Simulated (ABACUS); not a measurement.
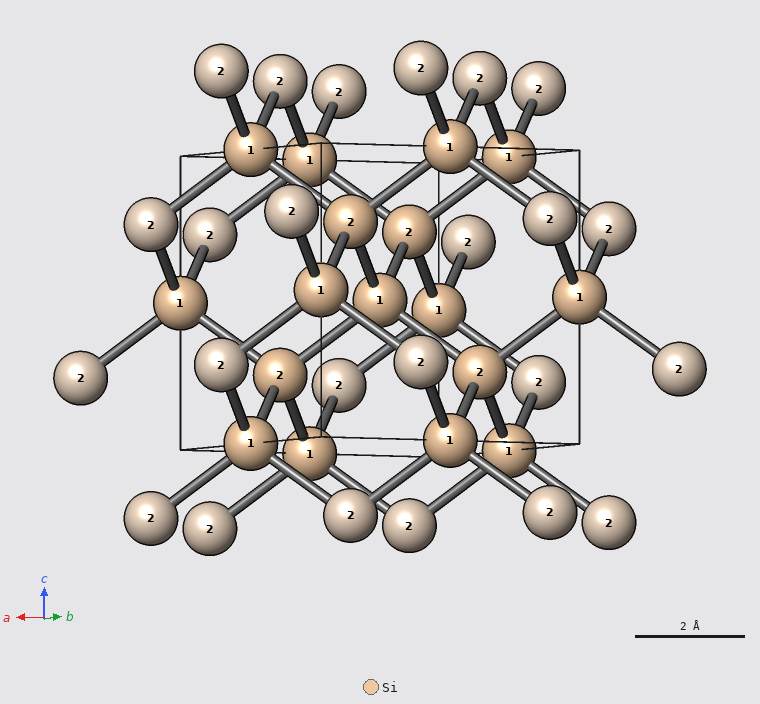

*The input geometry (ball-and-stick view of the cell 4 times as large as that of the calculation, set on its symmetry axes, seen at an oblique angle; neighbours outside the cell are drawn fainter; atoms are numbered from 1 in the order of the input).*

Near neighbours in the crystal (not all of them lie inside the picture): Si has 4 Si at 2.36 Å.

## Si: band-structure run

The run: band-structure run of Si (Fd-3m, 2 atoms in the cell). Method and program: Kohn-Sham DFT of a periodic cell, AM05, PseudoDojo NC SR 0.4.1 PBEsol standard, no spin polarisation (ABACUS 3.10.1).

The structure derives from a Materials Project entry. It belongs to a series of runs on one base structure; here: bands on the converged density.

Input:
```
INPUT_PARAMETERS
suffix              Si
calculation         nscf
basis_type          pw
pseudo_dir          ./
symmetry            -1
dft_functional      GGA_X_AM05+GGA_C_AM05
ecutwfc             36.0
pseudo_rcut         10
nspin               1
nbands              14
ks_solver           dav
smearing_method     fd
smearing_sigma      0.00367493
scf_thr             1e-08
scf_nmax            100
mixing_type         broyden
mixing_beta         0.7
init_chg            file
pw_diag_thr         1e-07
out_band            1
kpar                4
```

File STRU:
```
ATOMIC_SPECIES
Si 28.0850 Si.upf

LATTICE_CONSTANT
1.8897261246

LATTICE_VECTORS
-2.7218511865 0.0000000000 2.7218511865
0.0000000000 2.7218511865 2.7218511865
-2.7218511865 2.7218511865 0.0000000000

ATOMIC_POSITIONS
Direct

Si
0.0
2
0.5000000000 0.5000000000 0.5000000000 1 1 1
0.2500000000 0.2500000000 0.2500000000 1 1 1
```

File KPT:
```
K_POINTS
12
Line
0.00000000 0.00000000 0.00000000 10 // G
0.50000000 0.00000000 0.50000000 10 // X
0.50000000 0.25000000 0.75000000 10 // W
0.37500000 0.37500000 0.75000000 10 // K
0.00000000 0.00000000 0.00000000 10 // G
0.50000000 0.50000000 0.50000000 10 // L
0.62500000 0.25000000 0.62500000 10 // U
0.50000000 0.25000000 0.75000000 10 // W
0.50000000 0.50000000 0.50000000 10 // L
0.37500000 0.37500000 0.75000000 1 // K
0.62500000 0.25000000 0.62500000 10 // U
0.50000000 0.00000000 0.50000000 1 // X
```

Machine: 4 threads of Intel Xeon (Sapphire Rapids), 16 GiB of memory available, shared host.

Run as:
```bash
OMP_NUM_THREADS=1 mpirun -np 4 abacus > log
```

Output:
```
ABACUS v3.10.1

               Atomic-orbital Based Ab-initio Computation at UStc

 ------------------------------------------------------------------------------------

 READING GENERAL INFORMATION
                           global_out_dir = OUT.Si/
                           global_in_card = INPUT
                               pseudo_dir = ./
                              orbital_dir =
                                    DSIZE = 4
                                    GSIZE = 1

 READING UNITCELL INFORMATION
                                    ntype = 1
                  lattice constant (Bohr) = 1.88973
              lattice constant (Angstrom) = 1

 READING ATOM TYPE 1
                               atom label = Si
                      L=0, number of zeta = 1
                      L=1, number of zeta = 1
                      L=2, number of zeta = 1
             number of atom for this type = 2

                        TOTAL ATOM NUMBER = 2
DIRECT COORDINATES
    atom                   x                   y                   z     mag                  vx                  vy                  vz
taud_Si1            0.5000000000        0.5000000000        0.5000000000  0.0000        0.0000000000        0.0000000000        0.0000000000
taud_Si2            0.2500000000        0.2500000000        0.2500000000  0.0000        0.0000000000        0.0000000000        0.0000000000

                          Volume (Bohr^3) = 272.157
                             Volume (A^3) = 40.3295

 Lattice vectors: (Cartesian coordinate: in unit of a_0)
             -2.72185                  +0            +2.72185
                   +0            +2.72185            +2.72185
             -2.72185            +2.72185                  +0
 Reciprocal vectors: (Cartesian coordinate: in unit of 2 pi/a_0)
            -0.183699           -0.183699           +0.183699
            +0.183699           +0.183699           +0.183699
            -0.183699           +0.183699           -0.183699
 The esolver type has been set to : ksdft_pw

                PAO radial cut off (Bohr) = 10

 Read in pseudopotential file is Si.upf
                     pseudopotential type = NC
          exchange-correlation functional = PBESOL
                 nonlocal core correction = 1
                        valence electrons = 4
                                     lmax = 2
                           number of zeta = 2
                     number of projectors = 6
                           L of projector = 0
                           L of projector = 0
                           L of projector = 1
                           L of projector = 1
                           L of projector = 2
                           L of projector = 2
 XC functional updated to : GGA_X_AM05+GGA_C_AM05
          exchange-correlation functional = GGA_X_AM05+GGA_C_AM05
     initial pseudo atomic orbital number = 8

 SETUP THE ELECTRONS NUMBER
            electron number of element Si = 4
      total electron number of element Si = 8
            AUTOSET number of electrons:  = 8
                           occupied bands = 4
                                   NBANDS = 14
                                   NLOCAL = 18

 SETUP THE PLANE WAVE BASIS
 energy cutoff for charge/potential (unit:Ry) = 144
            fft grid for charge/potential = [ 27, 27, 27 ]
                        fft grid division = [ 1, 1, 1 ]
        big fft grid for charge/potential = [ 27, 27, 27 ]
                                     nbxx = 19683
                                     nrxx = 19683

 SETUP PLANE WAVES FOR CHARGE/POTENTIAL
                    number of plane waves = 7823
                         number of sticks = 517

 PARALLEL PW FOR CHARGE/POTENTIAL
     PROC   COLUMNS(POT)             PW
        1            517           7823
 --------------- sum -------------------
        1            517           7823
                            number of |g| = 130
                                  max |g| = 12.9581
                                  min |g| = 0

----------- Double Check Mixing Parameters Begin ------------
mixing_type: broyden
mixing_beta: 0.7
mixing_gg0: 1
mixing_gg0_min: 0.1
mixing_ndim: 8
----------- Double Check Mixing Parameters End ------------

 SETUP K-POINTS
                                    nspin = 1
                                   nkstot = 102
K-POINTS DIRECT COORDINATES
 KPOINTS    DIRECT_X    DIRECT_Y    DIRECT_Z  WEIGHT
       1  0.00000000  0.00000000  0.00000000  1.0000
       2  0.05000000  0.00000000  0.05000000  1.0000
       3  0.10000000  0.00000000  0.10000000  1.0000
       4  0.15000000  0.00000000  0.15000000  1.0000
       5  0.20000000  0.00000000  0.20000000  1.0000
       6  0.25000000  0.00000000  0.25000000  1.0000
       7  0.30000000  0.00000000  0.30000000  1.0000
       8  0.35000000  0.00000000  0.35000000  1.0000
       9  0.40000000  0.00000000  0.40000000  1.0000
      10  0.45000000  0.00000000  0.45000000  1.0000
      11  0.50000000  0.00000000  0.50000000  1.0000
      12  0.50000000  0.02500000  0.52500000  1.0000
      13  0.50000000  0.05000000  0.55000000  1.0000
      14  0.50000000  0.07500000  0.57500000  1.0000
      15  0.50000000  0.10000000  0.60000000  1.0000
      16  0.50000000  0.12500000  0.62500000  1.0000
      17  0.50000000  0.15000000  0.65000000  1.0000
      18  0.50000000  0.17500000  0.67500000  1.0000
      19  0.50000000  0.20000000  0.70000000  1.0000
      20  0.50000000  0.22500000  0.72500000  1.0000
      21  0.50000000  0.25000000  0.75000000  1.0000
      22  0.48750000  0.26250000  0.75000000  1.0000
      23  0.47500000  0.27500000  0.75000000  1.0000
      24  0.46250000  0.28750000  0.75000000  1.0000
      25  0.45000000  0.30000000  0.75000000  1.0000
      26  0.43750000  0.31250000  0.75000000  1.0000
      27  0.42500000  0.32500000  0.75000000  1.0000
      28  0.41250000  0.33750000  0.75000000  1.0000
      29  0.40000000  0.35000000  0.75000000  1.0000
      30  0.38750000  0.36250000  0.75000000  1.0000
[... 72 further k points ...]

           k-point number in this process = 26
       minimum distributed K point number = 25

[... K-POINTS CARTESIAN COORDINATES: 26 rows ...]

[... K-POINTS DIRECT COORDINATES: 26 rows ...]

 SETUP PLANE WAVES FOR WAVE FUNCTIONS
     energy cutoff for wavefunc (unit:Ry) = 36
              fft grid for wave functions = [ 27, 27, 27 ]
                    number of plane waves = 1363
                         number of sticks = 163

 PARALLEL PW FOR WAVE FUNCTIONS
     PROC   COLUMNS(POT)             PW
        1            163           1363
 --------------- sum -------------------
        1            163           1363

 SETUP NONLOCAL PSEUDOPOTENTIALS IN PLANE WAVE BASIS
 Si non-local projectors:
 projector 1 L=0
 projector 2 L=0
 projector 3 L=1
 projector 4 L=1
 projector 5 L=2
 projector 6 L=2
      TOTAL NUMBER OF NONLOCAL PROJECTORS = 36

 Init Non-Local PseudoPotential table :
 Init Non-Local-Pseudopotential done.

                                     npwx = 1010

 Make real space PAO into reciprocal space.
       max mesh points in Pseudopotential = 1001
     dq(describe PAO in reciprocal space) = 0.01
                                    max q = 724

 number of pseudo atomic orbitals for Si is 2
WARNING: norm of atomic wavefunction # 2 of atomic type Si is 0.999853, renormalized

 -------------------------------------------
 NONSELF-CONSISTENT
 -------------------------------------------
                                 init_chg = file
 try to read charge from file
 Read in the charge density: OUT.Si//Si-CHARGE-DENSITY.restart

 PW ALGORITHM --------------- ION=   1  ELEC=   1--------------------------------
 k(1/102) Iter steps (avg)=11 threshold=1e-07
 k(2/102) Iter steps (avg)=10 threshold=1e-07
 k(3/102) Iter steps (avg)=12 threshold=1e-07
 k(4/102) Iter steps (avg)=11 threshold=1e-07
 k(5/102) Iter steps (avg)=12 threshold=1e-07
 k(6/102) Iter steps (avg)=14 threshold=1e-07
 k(7/102) Iter steps (avg)=15 threshold=1e-07
 k(8/102) Iter steps (avg)=30 threshold=1e-07
 k(9/102) Iter steps (avg)=18 threshold=1e-07
 k(10/102) Iter steps (avg)=13 threshold=1e-07
 k(11/102) Iter steps (avg)=14 threshold=1e-07
 k(12/102) Iter steps (avg)=12 threshold=1e-07
 k(13/102) Iter steps (avg)=13 threshold=1e-07
 k(14/102) Iter steps (avg)=13 threshold=1e-07
 k(15/102) Iter steps (avg)=14 threshold=1e-07
 k(16/102) Iter steps (avg)=17 threshold=1e-07
 k(17/102) Iter steps (avg)=21 threshold=1e-07
 k(18/102) Iter steps (avg)=26 threshold=1e-07
 k(19/102) Iter steps (avg)=23 threshold=1e-07
 k(20/102) Iter steps (avg)=20 threshold=1e-07
 k(21/102) Iter steps (avg)=20 threshold=1e-07
 k(22/102) Iter steps (avg)=19 threshold=1e-07
 k(23/102) Iter steps (avg)=22 threshold=1e-07
 k(24/102) Iter steps (avg)=22 threshold=1e-07
 k(25/102) Iter steps (avg)=25 threshold=1e-07
 k(26/102) Iter steps (avg)=26 threshold=1e-07
[... levels at 26 k points of this process ...]

 Density error is 0.00000000000
                          Error Threshold = 1.00000000000e-07
----------------------------------------------------------
     Energy           Rydberg                 eV
----------------------------------------------------------
 E_KohnSham     -16.9097559132       -230.0690322091
 E_KS(sigma->0) -16.9097438052       -230.0688674714
 E_Harris       -16.9097559132       -230.0690322091
 E_band         0.6186383815         8.4170069898
 E_one_elec     4.8715573498         66.2809380906
 E_Hartree      1.0909577276         14.8432413723
 E_xc           -6.1155877135        -83.2068395224
 E_Ewald        -16.7566590611       -227.9860426740
 E_entropy(-TS) -0.0000242160        -0.0003294756
 E_descf        0.0000000000         0.0000000000
 E_exx          0.0000000000         0.0000000000
 E_Fermi        0.4727687047         6.4323482196
----------------------------------------------------------

 charge density convergence is achieved
 final etot is -230.06903221 eV
 EFERMI = 6.4323482196 eV

 STATE ENERGY(eV) AND OCCUPATIONS    NSPIN == 1
 1/26 kpoint (Cartesian) = 0.0000 0.0000 0.0000 (965 pws)
       1       -5.79587      0.0196078
       2        6.14722      0.0195426
       3        6.14722      0.0195426
       4        6.14722      0.0195426
       5        8.62809    1.66138e-21
       6        8.62809    1.66138e-21
       7        8.62809    1.66138e-21
       8        9.35536    8.00754e-28
       9        13.8117    1.57255e-66
      10        13.8117    1.57255e-66
      11        14.0032    3.40722e-68
      12        17.2756        0.00000
      13        17.2756        0.00000
      14        17.2756        0.00000

 2/26 kpoint (Cartesian) = -0.018370 0.0000 0.0000 (953 pws)
       1       -5.75231      0.0196078
       2        5.85984      0.0196076
       3        5.96735      0.0196061
       4        5.96735      0.0196061
       5        8.52367    1.34106e-20
       6        8.86146    1.56119e-23
       7        8.86146    1.56119e-23
       8        9.63240    3.14166e-30
       9        13.4816    1.15807e-63
      10        13.8598    5.99813e-67
      11        14.1936    7.56227e-70
      12        17.3514        0.00000
      13        17.3514        0.00000
      14        17.5062        0.00000

 3/26 kpoint (Cartesian) = -0.036740 0.0000 0.0000 (970 pws)
       1       -5.62189      0.0196078
       2        5.19222      0.0196078
       3        5.56076      0.0196078
       4        5.56076      0.0196078
       5        8.25273    3.02560e-18
       6        9.42731    1.89907e-28
       7        9.42731    1.89907e-28
       8        10.1986    3.79779e-35
       9        12.8261    5.71987e-58
      10        14.0043    3.33484e-68
      11        14.7205    2.00749e-74
      12        17.5776        0.00000
      13        17.5776        0.00000
      14        17.9817        0.00000

 4/26 kpoint (Cartesian) = -0.055110 0.0000 0.0000 (986 pws)
       1       -5.40532      0.0196078
       2        4.37492      0.0196078
       3        5.09442      0.0196078
       4        5.09442      0.0196078
       5        7.89982    3.51667e-15
       6        10.1559    8.91863e-35
       7        10.1559    8.91863e-35
       8        10.4444    2.77987e-37
       9        12.5502    1.42433e-55
      10        14.2449    2.71288e-70
      11        15.4937    3.86199e-81
      12        17.9495        0.00000
      13        17.9495        0.00000
      14        18.5102        0.00000

 5/26 kpoint (Cartesian) = -0.073479 0.0000 0.0000 (982 pws)
       1       -5.10385      0.0196078
       2        3.50290      0.0196078
       3        4.64453      0.0196078
       4        4.64453      0.0196078
       5        7.53603    5.08123e-12
       6        9.94658    5.86446e-33
       7        10.9672    8.00922e-42
       8        10.9672    8.00921e-42
       9        13.1287    1.34377e-60
      10        14.5816    3.22985e-73
      11        16.4295    2.87088e-89
      12        18.4512        0.00000
      13        18.4512        0.00000
      14        19.0886        0.00000

 6/26 kpoint (Cartesian) = -0.091849 0.0000 0.0000 (998 pws)
       1       -4.71932      0.0196078
       2        2.61092      0.0196078
       3        4.24238      0.0196078
       4        4.24238      0.0196078
       5        7.20706    3.65896e-09
       6        9.20179    1.72730e-26
       7        11.8263    2.76160e-49
       8        11.8263    2.76160e-49
       9        14.0837    6.81676e-69
      10        15.0137    5.69522e-77
      11        17.4551        0.00000
      12        19.0293        0.00000
      13        19.0293        0.00000
      14        19.7557        0.00000

[... levels at 20 further k points ...]

 --------------------------------------------
 !FINAL_ETOT_IS -230.0690322091455 eV
 --------------------------------------------

 Output bands in file: OUT.Si/BANDS_1.dat
```

Standard output:
```
ABACUS v3.10.1

               Atomic-orbital Based Ab-initio Computation at UStc

 dft_functional readin is: GGA_X_AM05+GGA_C_AM05
 dft_functional in pseudopot file is: PBESOL
 Please make sure this is what you need
 UNIFORM GRID DIM        : 27 * 27 * 27
 UNIFORM GRID DIM(BIG)   : 27 * 27 * 27
func,idGGA_X_AM05 120
func,idGGA_C_AM05 135
 ---------------------------------------------------------
 ---------------------------------------------------------
 SPIN    KPOINTS         PROCESSORS  THREADS
 1       102             4           4
 ---------------------------------------------------------
 Use plane wave basis
 ---------------------------------------------------------
 ELEMENT NATOM       XC
 Si      2
 ---------------------------------------------------------
 Initial plane wave basis and FFT box
 ---------------------------------------------------------
 -------------------------------------------
 NONSELF-CONSISTENT :
 -------------------------------------------
 START CHARGE      : file
 ITER       ETOT/eV          EDIFF/eV         DRHO     TIME/s
 DA1     -2.30069032e+02   0.00000000e+00   0.0000e+00   2.26
```

Summary:

| quantity | value |
| --- | --- |
| outcome | converged |
| space group (tolerance 0.01 Å) | Fd-3m (227) |
| electrons treated | 8 |
| Fermi energy of the self-consistent step | 6.439 eV |
| gap on the band path | 0.52 eV |
| wall time | 2.7 s (CPU time 10 s) |
| peak memory | 0.36 GiB |
